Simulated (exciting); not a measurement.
Consider SrAs2O6, space group P-31m.

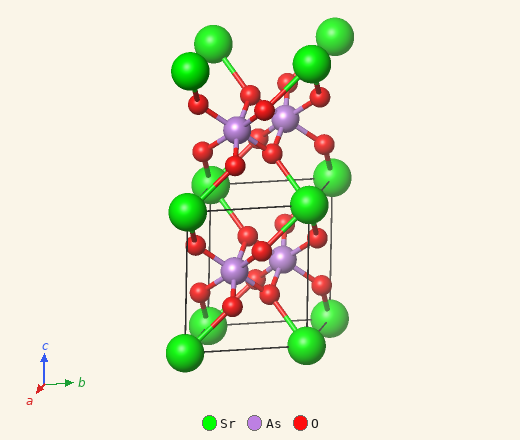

The structure (strontium green, arsenic purple, oxygen red). 1×1×2 cells are drawn. Some periodic images of atoms are drawn too.

```xyz
9
Lattice="4.8785 0.0000 0.0000 -2.4393 4.2249 0.0000 0.0000 0.0000 5.4511" Properties=species:S:1:pos:R:3 pbc="T T T"
Sr    0.0000    0.0000    0.0000
As    2.4393    1.4083    2.7255
As    0.0000    2.8166    2.7255
O     3.0073    0.0000    3.7645
O     1.8712    0.0000    1.6866
O     1.5037    2.6044    1.6866
O     0.9356    1.6205    3.7645
O    -0.9356    1.6205    1.6866
O    -1.5037    2.6044    3.7645
```

Absorber: atom 4, with 2 As at 1.84 Å (bent, 100°, site symmetry m). Method: exciting, all-electron LAPW+lo, LDA, exchange and screened direct term (singlet BSE), 3×3×3 shifted k points, 43 conduction bands, |G+q| up to 3 bohr⁻¹, full RPA screening with nempty = 75, Lorentzian half width 0.45 eV.

What does the O K spectrum look like, and is there a bound core exciton?

Bound core exciton? Yes on this mesh: the first bright state (over 5 % of the brightest) lies at -1.23 eV from the Kohn–Sham onset and at -1.64 eV from the lowest bare transition of its own mesh. Maxima (height): -1.2 eV (1.00) and 4.6 eV (0.58).

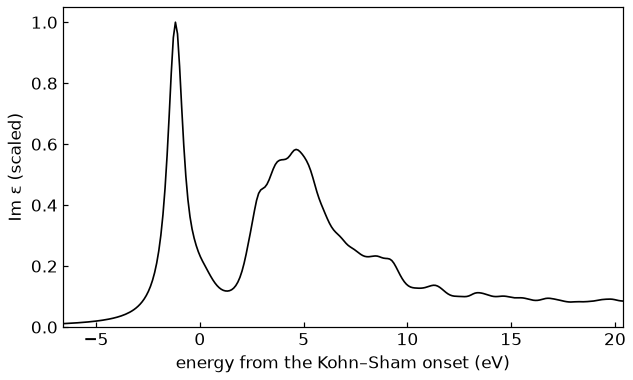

Energy from the Kohn–Sham onset, core level to the lowest empty state found on the meshes used; Im ε in relative units.

With 27 k points the binding energies are rough, and fine structure above the first lines is partly noise of the mesh. The kernel cutoff is low for a compact core orbital, so the effect of exchange is a lower bound. The zero comes from the unshifted 3×3×3 ground-state mesh; it is exact only where the band minimum lies on that mesh. The structure is a Materials Project entry, computed there, and may be a hypothetical form.

Measured cost of this study's runs, whether or not they are used above (exciting, LDA, LAPW, SrAs2O6, 9 atoms, k-mesh 3×3×3), all on 2 MPI ranks of Arm Neoverse V1, shared host:

| run | empty bands | runs | wall time |
| --- | --- | --- | --- |
| SCF | – | 2 | 4.8 to 5 min each |
| core-level BSE | 43 | 1 | 35 min |

Each time is that of one step. Some steps read the files of earlier runs, which need not all be listed here.

[Banner, clock and machine lines of the logs are left out without a mark of their own.]

[Logs are printed without paths, hosts, clocks, repeated set-up lines and the standing remarks that a program may print on its own settings, such as how far it seeks lower states.]

[Hosts, paths, dates, database ids (printed as entryN), source tags and the programs' standing remarks are cut or masked in the printed files.]
